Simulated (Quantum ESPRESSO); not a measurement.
# The crystal structure of AlAu

AlAu in the monoclinic space group P2₁/m, with a = 6.300 Å, b = 3.379 Å, c = 6.350 Å and β = 92.2°. The picture shows the structure after relaxing cell and atoms with PBEsol in Quantum ESPRESSO.

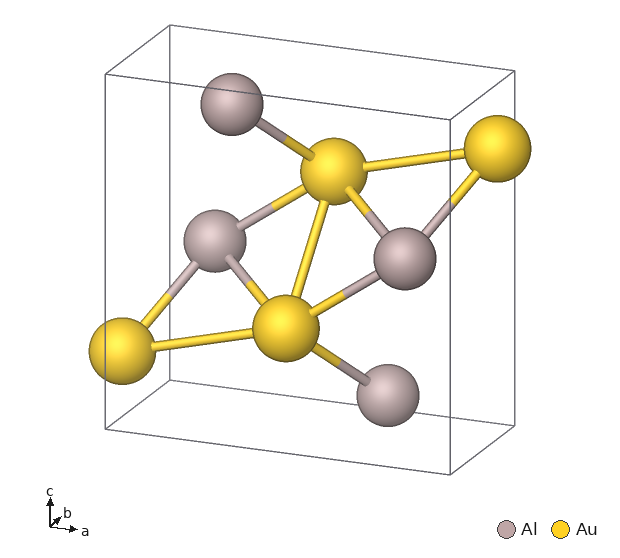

The frame is the conventional cell.

Around each Al lie six Au, 2.59–2.71 Å away. Each Au has six Al and three Au neighbours, 2.59–3.06 Å away.

With 4 formula units in a cell of 135.1 Å³ the density is 11.01 g/cm³.

Cost of the run (Quantum ESPRESSO's pw.x, cell relaxation, PBEsol, AlAu, 8 atoms, k-mesh 4×8×4, cutoff 612.3 eV): 8.4 min of wall time on 8 MPI ranks of Arm Neoverse V2, shared host.

[This study's Quantum ESPRESSO runs used version 7.5.]
